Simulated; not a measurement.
# CHAlN (doublet): one geometry, many settings at a displaced geometry (v1)

Aim: run CHAlN (doublet) at one geometry under a spread of methods and options, and see what each costs and gives.

Method: the settings change from run to run; program: unnamed code, Gaussian basis.

19 further runs of the same task are left out: 9 that didn't finish, 10 set aside as unsound or not needed.

### Step 1. The geometry

The geometry is a PBE0/def2-TZVP stationary point (not a proven minimum) with its atoms shifted at random (size 0.040 Å).

4 atoms, charge 0, spin multiplicity 2.

Atoms are counted from 1 here; the program's logs count them from 0.

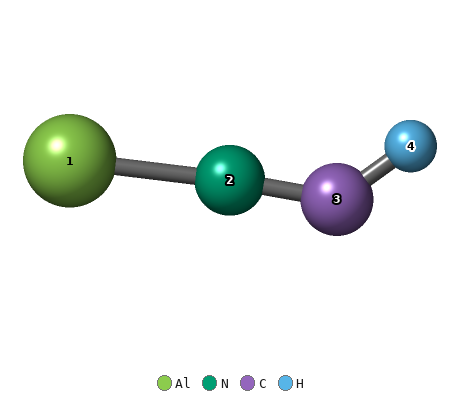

The geometry (aluminium green, nitrogen teal, carbon purple, hydrogen blue); atoms are numbered from 1 in the order of the file.

### Step 2. NEVPT2(7,5)/STO-3G

The input, in.yaml:

```yaml
crystal:
  periodic: [false, false, false]
  atoms:
    - {symbol: Al, position_ang: [0.002331, -0.115803, 2.197750]}
    - {symbol: N, position_ang: [0.001563, -0.141049, 0.353385]}
    - {symbol: C, position_ang: [0.049445, -0.217967, -0.888753]}
    - {symbol: H, position_ang: [-0.053339, 0.474819, -1.662381]}
basis:
  gaussian: {orbitals: STO-3G}
magnetization: {spin_polarized: false, initial_magnetization: 1}
correlation: {method: sc_nevpt2, electrons: outside_noble_gas, active_space: {window: {electrons: 7, orbitals: 5}}}
accuracy: high
scf: {lower_state_search: full}
```

Command:

```bash
dft run in.yaml --threads 1 --pin off --events-out ev --progress --plain --max-ram 2393MiB
```

Log:

```text
Functional definition: HF
  name "HF"
  cite "Fock, Z. Phys. 61, 126 (1930) doi:10.1007/BF01340294"
  parent pbe
  exchange = exact_x
  correlation = 0
347 factors; integrals over basis functions are off by at most 1.0e-8 eV
mean field evaluation 1: about -8995.4123 eV, gradient 1.8e1 eV
mean field evaluation 2: about -8995.4707 eV, gradient 1.8e1 eV
mean field evaluation 4: about -8996.7247 eV, gradient 2.5e0 eV
mean field evaluation 8: about -8996.7783 eV, gradient 5.5e-2 eV
mean field evaluation 16: about -8994.6237 eV, gradient 3.2e0 eV
mean field evaluation 32: about -8994.9193 eV, gradient 6.8e-1 eV
mean field evaluation 64: about -8996.7767 eV, gradient 2.0e-7 eV
mean field evaluation 96: about -8996.7767 eV, gradient 6.2e-4 eV
mean field evaluation 128: about -8996.7353 eV, gradient 6.3e-2 eV
mean field -8996.77670836 eV, -330.6254457979 hartree, gradient 2.8e-8 eV, S^2 0.750000; 9 other end points of the search recorded, 0 dependent functions left out
reference -8996.77670836 eV, -330.6254457979 hartree; 14, 13 occupied and 6, 7 virtual orbitals, 347 factors
state -8998.56654433 eV, -330.6912210567 hartree
state -8998.56654433 eV, -330.6912210567 hartree; corrected -9000.78130128 eV, -330.7726118733 hartree
Total energy: -9000.78130128 eV, -330.7726118733 hartree
```

Wall time 1.9 s (1 thread of AMD EPYC, shared host).

From the report: 50 determinants; active occupations 2.00, 1.97, 1.90, 1.03, 0.11.

### Step 3. HF/STO-3G

The input, in.yaml:

```yaml
crystal:
  periodic: [false, false, false]
  atoms:
    - {symbol: Al, position_ang: [0.002331, -0.115803, 2.197750]}
    - {symbol: N, position_ang: [0.001563, -0.141049, 0.353385]}
    - {symbol: C, position_ang: [0.049445, -0.217967, -0.888753]}
    - {symbol: H, position_ang: [-0.053339, 0.474819, -1.662381]}
basis:
  gaussian: {orbitals: STO-3G}
magnetization: {spin_polarized: true, initial_magnetization: 1}
hamiltonian: {xc: hf}
output: {forces: true, orbitals: {seedname: orbitals}}
```

Same command.

Log, shortened:

```text
Functional definition: HF
  name "HF"
  cite "Fock, Z. Phys. 61, 126 (1930) doi:10.1007/BF01340294"
  parent pbe
[...]
239 factors; integrals over basis functions are off by at most 4.4e-5 eV
[...]
mean field -8996.94042558 eV, -330.6314622948 hartree, gradient 1.7e-5 eV, S^2 0.999209; 3 other end points of the search recorded, 0 dependent functions left out
[...]
reference -8996.94042558 eV, -330.6314622948 hartree; 14, 13 occupied and 6, 7 virtual orbitals, 239 factors
Total energy: -8996.94042558 eV, -330.6314622948 hartree
Atom 0 at     0.002331    -0.115803     2.197750 Å, force    -0.004376    -0.042993    -1.051247 eV/Å
Atom 1 at     0.001563    -0.141049     0.353385 Å, force    -0.057384     0.484215     0.839901 eV/Å
Atom 2 at     0.049445    -0.217967    -0.888753 Å, force     0.408043    -2.616669     1.902265 eV/Å
Atom 3 at    -0.053339     0.474819    -1.662381 Å, force    -0.346282     2.175447    -1.690919 eV/Å
Dipole moment:    -0.015840     0.087763     0.523021 e Å
```

It took 0.85 s on 1 thread of AMD EPYC, shared host.

From the report: ⟨S²⟩ of the determinant 0.999 (pure doublet: 0.75).

### Step 4. CISD/STO-3G

Edit in.yaml of step 3 so:

```diff
@@ -9,4 +9,3 @@
   gaussian: {orbitals: STO-3G}
-magnetization: {spin_polarized: true, initial_magnetization: 1}
-hamiltonian: {xc: hf}
-output: {forces: true, orbitals: {seedname: orbitals}}
+magnetization: {spin_polarized: false, initial_magnetization: 1}
+correlation: {active_space: {ras: {orbitals: [6, 1, 6], electrons: 13, max_holes: 2, max_particles: 2}, fixed_orbitals: true}}
```

Same command.

Log:

```text
Functional definition: HF
  name "HF"
  cite "Fock, Z. Phys. 61, 126 (1930) doi:10.1007/BF01340294"
  parent pbe
  exchange = exact_x
  correlation = 0
239 factors; integrals over basis functions are off by at most 4.4e-5 eV
mean field evaluation 1: about -8995.4147 eV, gradient 1.8e1 eV
mean field evaluation 2: about -8995.4689 eV, gradient 1.8e1 eV
mean field evaluation 4: about -8996.7242 eV, gradient 2.5e0 eV
mean field evaluation 8: about -8996.7778 eV, gradient 5.5e-2 eV
mean field evaluation 16: about -8994.9250 eV, gradient 5.0e-2 eV
mean field evaluation 32: about -8996.7303 eV, gradient 2.5e0 eV
mean field -8996.77659581 eV, -330.6254416619 hartree, gradient 1.3e-6 eV, S^2 0.750000; 3 other end points of the search recorded, 0 dependent functions left out
reference -8996.77659581 eV, -330.6254416619 hartree; 14, 13 occupied and 6, 7 virtual orbitals, 239 factors
state -9001.09787971 eV, -330.7842459161 hartree
Total energy: -9001.09787971 eV, -330.7842459161 hartree
```

Wall time 0.6 s (1 thread of AMD EPYC, shared host).

From the report: 3,559 determinants.

### Step 5. CCSD/cc-pVDZ

The input, in.yaml:

```yaml
crystal:
  periodic: [false, false, false]
  atoms:
    - {symbol: Al, position_ang: [0.002331, -0.115803, 2.197750]}
    - {symbol: N, position_ang: [0.001563, -0.141049, 0.353385]}
    - {symbol: C, position_ang: [0.049445, -0.217967, -0.888753]}
    - {symbol: H, position_ang: [-0.053339, 0.474819, -1.662381]}
basis:
  gaussian: {orbitals: cc-pVDZ}
magnetization: {spin_polarized: true, initial_magnetization: 1}
hamiltonian: {xc: {name: PBE0}}
correlation: {method: ccsd, electrons: all}
output: {forces: true}
```

Launched as before.

Log, shortened:

```text
Functional definition: PBE0
  name "PBE0"
  cite "Adamo & Barone, J. Chem. Phys. 110, 6158 (1999) doi:10.1063/1.478522"
  cite "Perdew, Burke & Ernzerhof, Phys. Rev. Lett. 77, 3865 (1996) doi:10.1103/PhysRevLett.77.3865"
  parent pbe
[...]
495 factors; integrals over basis functions are off by at most 1.0e-3 eV
[...]
mean field -9131.90428263 eV, -335.5912925595 hartree, gradient 2.3e-6 eV, S^2 0.756599; 4 other end points of the search recorded, 0 dependent functions left out
reference -9108.96718814 eV, -334.7483698846 hartree; 14, 13 occupied and 37, 38 virtual orbitals, 495 factors
second order -9.54604977 eV of doubles, -0.29942736 eV of singles
cycle   1  -9.47722079 eV  change    3.6e-1 eV  update   1.1e-1
[...]
cycle  19  -9.98814504 eV  change   -7.5e-8 eV  update   3.8e-7
[...]
Total energy: -9118.95533318 eV, -335.1154274445 hartree
Atom 0 at     0.002331    -0.115803     2.197750 Å, force    -0.003166    -0.027200     0.351672 eV/Å
Atom 1 at     0.001563    -0.141049     0.353385 Å, force     0.023141     0.206621    -1.839270 eV/Å
Atom 2 at     0.049445    -0.217967    -0.888753 Å, force     0.279794    -2.101973     3.232868 eV/Å
Atom 3 at    -0.053339     0.474819    -1.662381 Å, force    -0.299770     1.922552    -1.745270 eV/Å
Dipole moment:    -0.023144     0.152211    -0.154142 e Å
```

Wall time 40 s (1 thread of AMD EPYC, shared host); peak memory 0.28 GiB.

From the report: ⟨S²⟩ of the determinant 0.757 (pure doublet: 0.75); correlation -9.9881 eV; T1 0.008; largest double amplitude 0.11. The orbitals are Kohn-Sham ones, so correlation energy and T1 don't compare with those on Hartree-Fock orbitals.

### Step 6. All runs side by side

```
                          level         correlated  functions  energy (eV)    time
             NEVPT2(7,5)/STO-3G  outside noble gas         20   -9000.7813   1.9 s
                      HF/STO-3G                            20   -8996.9404  0.85 s
                    CISD/STO-3G  outside noble gas         20   -9001.0979   0.6 s
CCSD/cc-pVDZ (on PBE0 orbitals)                all         51   -9118.9553    40 s
```

### Step 7. What came out

| quantity | value |
| --- | --- |
| runs | 4 |
| quickest | CISD/STO-3G, 0.6 s |
| slowest | CCSD/cc-pVDZ (on PBE0 orbitals), 40 s |

In words: Total energies in different bases, with other cores or another treatment of relativity can't be set against each other. CCSD/cc-pVDZ (on PBE0 orbitals) took 66 times as long as CISD/STO-3G; the jobs differ in more than the method.
